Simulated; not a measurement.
**Single-point calculation of Ba$_{2}$ZnBi$_{2}$**

The run: single-point calculation of Ba$_{2}$ZnBi$_{2}$ (10 atoms in the cell). Method and program: DFT PBEsol, scalar-relativistic, plane waves, PAW, no spin polarisation.

The structure derives from an entry of the Crystallography Open Database. Figures and captions count atoms from 1; the log counts them from 0 in places.

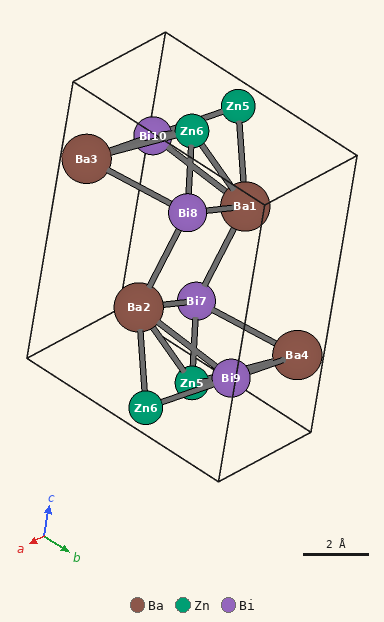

Figure 1. The structure as given in the input (ball-and-stick view of the cell of the calculation, seen slightly off an axis; atoms are numbered from 1 in the order of the input). An atom can appear more than once, as a periodic image.

### Input
```yaml
crystal:
  lattice:
    - [0.0, 0.0, 7.089]
    - [7.28, 0.0, 0.0]
    - [-3.64, 7.1625, -3.5445]
  atoms:
    - { symbol: Ba, position: [0.36413, 0.6574, 0.72826] }
    - { symbol: Ba, position: [0.63587, 0.3426, 0.27174] }
    - { symbol: Ba, position: [0.86413, 0.07086, 0.72826] }
    - { symbol: Ba, position: [0.13587, 0.92914, 0.27174] }
    - { symbol: Zn, position: [0.25, 0.5, 0.0] }
    - { symbol: Zn, position: [0.75, 0.5, 0.0] }
    - { symbol: Bi, position: [0.11373, 0.40244, 0.22746] }
    - { symbol: Bi, position: [0.88627, 0.59756, 0.77254] }
    - { symbol: Bi, position: [0.61373, 0.82502, 0.22746] }
    - { symbol: Bi, position: [0.38627, 0.17498, 0.77254] }
basis:
  ecutwfc: 500
  fft_grid_basis: typed
kpoints:
  mp_grid: { grid: [6, 6, 6] }
hamiltonian:
  xc: pbesol
  pseudopotentials: { kind: paw }
scf:
  occupations: { method: gaussian, width: 0.05 }
output:
  forces: true
  stress: true
  eigenvalues: true
  bader: true
  write_density: true
  volumetric_format: npy
  elf: true
```

Launched with:
```bash
dft run input.yaml --threads 2 --pin off --max-ram 4096MiB --backend cpu --events-out ev --progress --plain --runs-dir out
```

### What the program printed
```
Engine: dft, aarch64-unknown-linux-gnu
Pseudopotentials: kind: paw
Pseudopotential: Ba, paw, valence charge 10, recommended cutoff 420 eV (normal), Ba.paw
Pseudopotential: Zn, paw, valence charge 12, recommended cutoff 420 eV (normal), Zn.paw
Pseudopotential: Bi, paw, valence charge 15, recommended cutoff 420 eV (normal), Bi.paw
Functional definition: PBEsol
  exchange = pbesol_x
  correlation = pbesol_c
Crystal: 10 atoms, lattice volume = 369.642 Å³
Basis set: ecut = 500 eV, 9363 PW (Γ), exchange–correlation on 108×108×144 points (8 copies of the dense FFT grid, shifted against one another)
Bands: 75, of which v1, the nominal top of the filled ones, is band 62 counted from 1 (61 counted from 0)
Symmetry: 8 space group operations
Space group: Ibam (ITA 72), of the structure as read, at distance tolerance 7.2e-5 Å
k-points: 46 of 216
Non-local potential: Ba, projectors of the file, l = 0: 3, l = 1: 2, l = 2: 2, l = 3: 2
Non-local potential: Zn, projectors of the file, l = 0: 2, l = 1: 2, l = 2: 3, l = 3: 1
Non-local potential: Bi, projectors of the file, l = 0: 2, l = 1: 2, l = 2: 2, l = 3: 2
PAW form: soft (Blöchl's): semilocal exchange-correlation on the pseudo side does not see the compensation charge
PAW frozen core: Ba, regenerated for the run's functional, and the local potential with it (the file was generated under x = pbe(κ = 0.804, μ = 0.2195149727645171), c = pbe(β = 0.06672455060314922))
PAW frozen core: Zn, regenerated for the run's functional, and the local potential with it (the file was generated under x = pbe(κ = 0.804, μ = 0.2195149727645171), c = pbe(β = 0.06672455060314922))
PAW frozen core: Bi, regenerated for the run's functional, and the local potential with it (the file was generated under x = pbe(κ = 0.804, μ = 0.2195149727645171), c = pbe(β = 0.06672455060314922))
PAW one-centre angular grid: Ba, 194 points (default); XC on 64 Gauss nodes
PAW one-centre angular grid: Zn, 590 points (default); XC on 64 Gauss nodes
PAW one-centre angular grid: Bi, 590 points (default); XC on 64 Gauss nodes
Initial density: superposition of atomic densities (neutral atoms: chi_scale 0, normalization atom), corrected by the library's trained network
Initial wavefunctions: pseudopotential atomic-orbital guess
Functional: x = pbesol(κ = 0.804, μ = 0.12345679012345678), c = pbesol(β = 0.046)
SCF iter   1: F=—  HF=-78988.040459 eV  |F-HF|=—  |Δ(HF+E_count)|=         —  Δρ=1.73e-3  dr2=9.41e-3  ethr=1.77e-3  ⟨swp⟩=10.3  Hψ=18709  notcnv=0  defer=18
preconditioner: auto → Resta (q_TF=auto, 2.274 Å⁻¹)  ε∞=3.8  [insulator: Δε(μ)=0.089 eV  Ē_g=9.975 eV  σ=0.050 eV  W_gap=0.79  n_scr=68 (ndim 8)  ℏωp=16.8 eV  f_vac=0.005  D(μ)=0.10/eV (n_scr^D=0)  ε∞_Penn≈3.8]
SCF iter   2: F=—  HF=-78988.037662 eV  |F-HF|=—  |Δ(HF+E_count)|=   2.80e-3  Δρ=8.68e-4  dr2=2.85e-3  ethr=7.59e-6  ⟨swp⟩=2.0  Hψ=6876  notcnv=0  defer=83
SCF iter   3: F=—  HF=-78988.037405 eV  |F-HF|=—  |Δ(HF+E_count)|=   2.57e-4  Δρ=4.79e-4  dr2=8.92e-4  ethr=2.30e-6  ⟨swp⟩=2.0  Hψ=4268  notcnv=0  defer=83
SCF iter   4: F=—  HF=-78988.037407 eV  |F-HF|=—  |Δ(HF+E_count)|=   1.97e-6  Δρ=1.28e-4  dr2=6.79e-5  ethr=7.19e-7  ⟨swp⟩=2.0  Hψ=4321  notcnv=0  defer=83
SCF iter   5: F=—  HF=-78988.037665 eV  |F-HF|=—  |Δ(HF+E_count)|=   2.58e-4  Δρ=4.60e-5  dr2=1.87e-5  ethr=5.47e-8  ⟨swp⟩=2.0  Hψ=5795  notcnv=0  defer=83
SCF iter   6: F=—  HF=-78988.037664 eV  |F-HF|=—  |Δ(HF+E_count)|=   1.18e-6  Δρ=1.44e-5  dr2=1.05e-6  ethr=1.51e-8  ⟨swp⟩=3.0  Hψ=5321  notcnv=0  defer=83
SCF iter   7: F=—  HF=-78988.037664 eV  |F-HF|=—  |Δ(HF+E_count)|=   5.30e-7  Δρ=4.13e-6  dr2=1.27e-7  ethr=8.50e-10  ⟨swp⟩=3.0  Hψ=7046  notcnv=0  defer=83
SCF iter   8: F=-78988.037664 eV  HF=-78988.037664 eV  |F-HF|=1.31e-9  |Δ(HF+E_count)|=   2.88e-8  Δρ=1.54e-6  dr2=9.26e-9  ethr=8.06e-11  ⟨swp⟩=11.9  Hψ=17218  notcnv=0
SCF 1 converged in 8 iterations: F = -78988.037664 eV  dr2 = 9.26e-9
  greatest PAW one-centre occupation: 0.986 electrons in one spin orbital (limit 2), on the Bi atom at site 7 (counted from 0), in its partial waves of l = 2
SCF converged after 8 iterations
Free energy (F): -78988.037664 eV
Harris-Foulkes:  -78988.037664 eV  (|F-HF|=1.31e-9)
Internal energy: -78988.037565 eV  (E = F + TS)
E sigma→0 (E₀):  -78988.037614 eV
Entropy (-TS):   -0.000099 eV (-0.010 meV/atom)
Fermi energy:    8.392590 eV
--- Per-component energies (eV) ---
  E_band       = -656.998656
  E_kinetic    = 2154.009661
  E_local      = -13204.224963  (includes V_loc(G=0)·N_el)
  E_nonlocal   = 3698.813511
  E_hartree    = 5002.072301
  E_xc         = -1538.139794
  E_vxc        = -1222.615133  (∫ρ·V_xc dr)
  E_paw        = -66181.714727  (= ΣΔE_a)
  E_vpaw       = -2087.127813  (= ΣTr[D̂ρ^β])
  E_aug_tail   = -0.001257  (compensation charges beyond the density's cutoff)
  E_ewald      = -8921.411747
  E_core_change = 2.559451  (= ΣΔE_core)
  E_smearing   = -0.000099  (= −TS)
  E_closure    = -0.000000  (closes the sum)
  Σ components = -78988.037664   (vs F -78988.037664, Δ=0.00e0)
--- Forces (eV/Å), atoms counted from 1 ---
  atom   1  Ba    -0.08263630     0.09586980     0.00000000
  atom   2  Ba     0.08263630    -0.09586980     0.00000000
  atom   3  Ba     0.08263630     0.09586980     0.00000000
  atom   4  Ba    -0.08263630    -0.09586980     0.00000000
  atom   5  Zn     0.00000000     0.00000000     0.00000000
  atom   6  Zn     0.00000000     0.00000000     0.00000000
  atom   7  Bi     0.09499870    -0.08751642     0.00000000
  atom   8  Bi    -0.09499870     0.08751642     0.00000000
  atom   9  Bi    -0.09499870    -0.08751642     0.00000000
  atom  10  Bi     0.09499870     0.08751642     0.00000000
  max |Σ_I F_I| component: 2.78e-17 eV/Å
--- Stress (GPa, compression-positive) ---
       -0.624016       0.000000       0.000000
        0.000000      -0.579274       0.000000
        0.000000       0.000000      -0.697097
  P = ⅓ Tr σ = -0.6335 GPa (-6.335 kbar)
--- Band table (eV; the first three rows and the last of 46) ---
  k-point 0: bands = ["-19.7483", "-19.7347", "-19.7319", "-19.7309", "-13.5579", "-13.5526", "-13.5516", "-13.5510", "-13.5502", "-13.5496", "-13.5445", "-13.5430", "-13.4973", "-13.4959", "-13.4943", "-13.4937", "-13.4641", "-13.4639", "-13.4624", "-13.4617", "-13.4606", "-13.4603", "-13.4599", "-13.4577", "-5.1147", "-5.0912", "-5.0738", "-5.0634", "-5.0455", "-5.0228", "-5.0145", "-4.9921", "-4.9855", "-4.9179", "-4.8898", "-4.8784", "-2.3686", "-1.8818", "-1.7402", "-1.7012", "0.9993", "1.0739", "1.1068", "1.1084", "1.1165", "1.1285", "1.1388", "1.1611", "1.1897", "1.1902", "4.1722", "4.1923", "5.8556", "6.3022", "6.6629", "6.8983", "6.9714", "7.0206", "7.5825", "8.2867", "8.3032", "8.3406", "8.7740", "8.9727", "9.3910", "9.4678", "9.7797", "9.8642", "10.5221", "10.6676", "10.7838", "11.0771", "11.1340", "11.1822", "11.4435"]
  k-point 1: bands = ["-19.7474", "-19.7354", "-19.7319", "-19.7311", "-13.5581", "-13.5524", "-13.5515", "-13.5511", "-13.5497", "-13.5497", "-13.5447", "-13.5432", "-13.4966", "-13.4964", "-13.4942", "-13.4940", "-13.4643", "-13.4639", "-13.4622", "-13.4616", "-13.4605", "-13.4603", "-13.4600", "-13.4578", "-5.1309", "-5.1099", "-5.0731", "-5.0450", "-5.0364", "-5.0113", "-5.0052", "-4.9877", "-4.9782", "-4.9220", "-4.9140", "-4.8835", "-2.3017", "-1.8621", "-1.7788", "-1.7402", "0.9993", "1.0743", "1.1071", "1.1086", "1.1148", "1.1219", "1.1387", "1.1558", "1.1858", "1.1900", "4.1576", "4.2062", "5.9573", "6.4849", "6.6901", "6.8661", "6.9454", "6.9687", "7.6375", "7.6584", "8.1967", "8.2159", "8.8246", "9.0691", "9.2684", "9.5187", "10.0509", "10.1310", "10.1470", "10.7290", "11.1127", "11.1360", "11.1519", "11.4891", "11.5817"]
  k-point 2: bands = ["-19.7452", "-19.7371", "-19.7320", "-19.7315", "-13.5586", "-13.5519", "-13.5511", "-13.5511", "-13.5501", "-13.5488", "-13.5452", "-13.5437", "-13.4973", "-13.4953", "-13.4951", "-13.4936", "-13.4646", "-13.4641", "-13.4617", "-13.4614", "-13.4604", "-13.4603", "-13.4602", "-13.4579", "-5.1571", "-5.1304", "-5.0641", "-5.0250", "-5.0180", "-5.0033", "-4.9907", "-4.9768", "-4.9591", "-4.9542", "-4.9323", "-4.8980", "-2.1572", "-1.8553", "-1.8323", "-1.8172", "0.9993", "1.0750", "1.1040", "1.1076", "1.1089", "1.1149", "1.1386", "1.1463", "1.1777", "1.1905", "4.1247", "4.2346", "6.1345", "6.6582", "6.7536", "6.8896", "6.8944", "6.9229", "7.0858", "7.9051", "8.0606", "8.1220", "8.6266", "8.8853", "8.9715", "9.6825", "9.8964", "10.5665", "10.5960", "10.7558", "10.9672", "11.2550", "11.2944", "11.6605", "11.9078"]
  k-point 45: bands = ["-19.7365", "-19.7365", "-19.7349", "-19.7349", "-13.5543", "-13.5543", "-13.5521", "-13.5521", "-13.5515", "-13.5515", "-13.5459", "-13.5459", "-13.4982", "-13.4982", "-13.4956", "-13.4956", "-13.4634", "-13.4634", "-13.4622", "-13.4622", "-13.4609", "-13.4609", "-13.4607", "-13.4607", "-5.2680", "-5.2680", "-5.1923", "-5.1923", "-4.9769", "-4.9769", "-4.9416", "-4.9416", "-4.9096", "-4.9096", "-4.8871", "-4.8871", "-1.7349", "-1.7349", "-1.5686", "-1.5686", "1.0733", "1.0733", "1.0990", "1.0990", "1.1172", "1.1172", "1.1281", "1.1281", "1.1817", "1.1817", "3.8064", "3.8064", "5.4987", "5.4987", "6.5942", "6.5942", "6.8751", "6.8751", "7.0122", "7.0122", "7.2995", "7.2995", "9.4106", "9.4106", "10.0335", "10.0335", "10.4997", "10.4997", "10.7179", "10.7179", "11.2473", "11.2473", "11.5861", "11.5861", "11.7508"]
--- Bader charges: 10 sites ---
  site symbol  charge [e]  shift [e]
     0     Ba      1.1821     0.0000
     1     Ba      1.1821     0.0000
     2     Ba      1.1821     0.0000
     3     Ba      1.1821     0.0000
     4     Zn      0.0092     0.0016
     5     Zn      0.0093     0.0016
     6     Bi     -1.1867     0.0008
     7     Bi     -1.1868     0.0008
     8     Bi     -1.1868     0.0008
     9     Bi     -1.1868     0.0008
  estimated error of the sums over rays = 6.0e-4 e
```

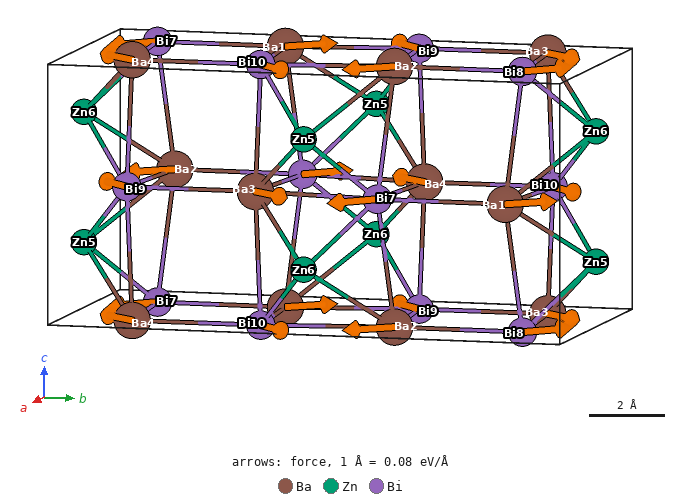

Figure 2. Forces on the atoms as orange arrows (ball-and-stick view of the cell 2 times as large as that of the calculation, set on its symmetry axes, seen slightly off an axis; atoms are numbered from 1 in the order of the input). The largest act on all 4 Bi atoms (0.13 eV/Å); all 4 Ba atoms (0.13 eV/Å). The geometry is not a stationary point of this energy.

### Results in brief

```csv
quantity,value
outcome,converged
space group (tolerance 0.01 Å),Ibam (72)
electrons treated,124
free energy,−78988.0377 eV
Fermi energy,8.393 eV
gap on the k-point mesh,0.10 eV
pressure,−0.63 GPa
largest force (length of the vector),0.129 eV/Å
hardware,"2 threads of Arm Neoverse N1, 98 GiB of memory available, shared host"
wall time,2.9 min (CPU time 5.8 min)
peak memory,1.5 GiB
```

### Notes

Spin–orbit coupling is left out, which matters for Bi.
